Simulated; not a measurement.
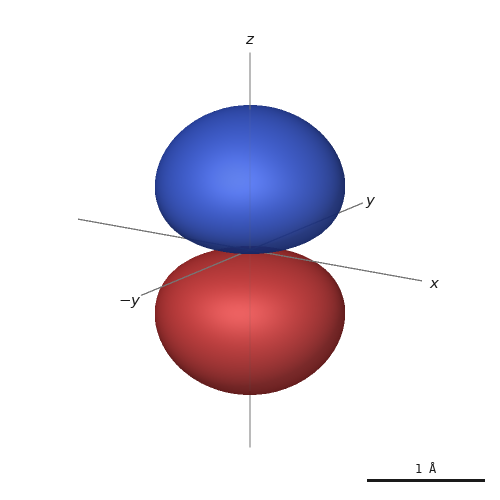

*The 2p(z) orbital of up spin. The radial function comes from the spherical calculation and is multiplied by a real spherical harmonic; the overall sign is chosen so that the largest lobe of P(r) is positive; at the scalar-relativistic level it is the large component. The surface of constant |ψ| that holds about 80 % of the electron is drawn, blue where ψ is positive and red where it is negative.*

It has the nodal plane xy and no radial node. The maximum of P² lies at 1.09 bohr, ⟨r⟩ = 1.48 bohr, 90 % of the charge lies within 2.47 bohr, and the eigenvalue is −17.8 eV, with 1 electron in the shell for this spin.

**C⁺: atomic calculation**

The C⁺ ion in the configuration [He] 2s2 2p1 (high spin). Computed at this level: scalar-relativistic Kohn-Sham, LDA (Slater exchange, Perdew-Wang correlation), spin-polarised, spherical densities, finite nucleus (the in-house radial solver).

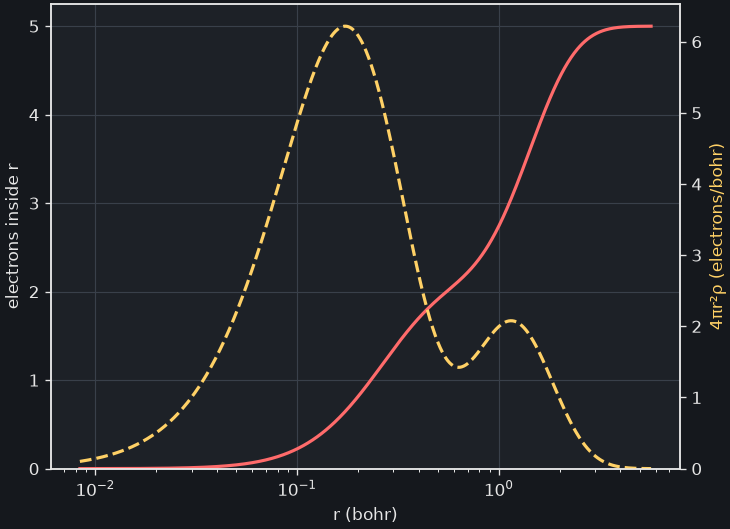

*The number of electrons inside radius r (solid) and the radial density 4πr²ρ (dashed).*

The count levels off at 5 electrons. Half of them lie within 0.872 bohr, 90 % within 2.08 bohr and 99 % within 3.29 bohr. The radial density has a minimum at 0.629 bohr, where the count stands at 2.1; this parts the shells that the density resolves.

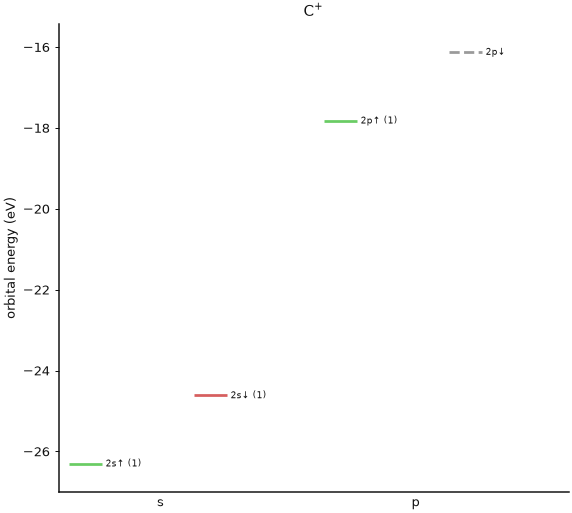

*The outer levels are drawn by angular momentum (occupations in brackets, up spins at the left of each column and down spins at the right, empty levels dashed).*

The highest occupied level is 2p up at −17.8 eV. From the top down the occupied levels run 2p up (−17.8 eV), 2s down (−24.6 eV), 2s up (−26.3 eV). The lowest empty level drawn is 2p down at −16.1 eV. The largest exchange splitting (down less up) among the shells drawn in both spins is that of 2p, 1.69 eV. The measured ionisation energy (NIST) is 24.4 eV; minus the highest level, 17.8 eV, lies 27 % below it, as is usual for a semilocal functional, whose potential decays too fast.

These pictures come from the run below.

**Input file**
```
Z 6
configuration [He] 2s2 2p1
relativity scalar-relativistic
functional lda,pw
spin polarised
nucleus finite rms 2.4702 fm
c 137.035999084
```

Energies in input and log are in hartree, lengths in bohr (the nuclear radius in fm).

Launched within a batch (the task file carries these settings):
```bash
python <driver script> task.json out
```

**The program's output**
```
1s      1   1.0000         -10.50875933
2s      1   1.0000          -0.96650462
2p      1   1.0000          -0.65482783
1s      2   1.0000         -10.48562843
2s      2   1.0000          -0.90450484
2p      2   0.0000          -0.59279810
Etot -37.05234459224241
Ekin 36.87638359753802
Encl -84.44089192871425
Eh 14.93898433736188
Exc -4.426820598428064
err 1.3902974417792649e-09
it 13
```

**Orbitals**

| orbital | occupation | energy (eV) | ⟨r⟩ (bohr) | outer maximum (bohr) |
| --- | --- | --- | --- | --- |
| 1s up | 1 | −285.958 | 0.2728 | 0.175 |
| 1s down | 1 | −285.328 | 0.2722 | 0.175 |
| 2s up | 1 | −26.300 | 1.460 | 1.17 |
| 2s down | 1 | −24.613 | 1.487 | 1.18 |
| 2p up | 1 | −17.819 | 1.479 | 1.09 |
| 2p down | 0 | −16.131 | 1.533 | 1.11 |

**Slater integrals of the outer shells (hartree)**

```
 integral   value
F0(2p,2p)  0.6208
F2(2p,2p)  0.2852
F0(2p,2s)  0.6189
G1(2p,2s)  0.3806
F0(2p,1s)  0.8788
G1(2p,1s)  0.0945
F0(2s,2s)  0.6213
F0(2s,1s)  0.8774
G0(2s,1s)  0.0667
F0(1s,1s)  3.4601
```

**Summary**

| quantity | value |
| --- | --- |
| outcome | converged |
| total energy | −37.052345 hartree |
| kinetic energy | 36.876384 hartree |
| electron–nucleus energy | −84.440892 hartree |
| Hartree energy | 14.938984 hartree |
| exchange–correlation energy | −4.426821 hartree |
| radius at density 0.001 e/bohr³ | 3.18 bohr |
| SCF iterations | 13 |
| hardware | 1 CPU thread, shared host |

The run behind this took 0.05 s of wall time on one thread (processor not recorded).
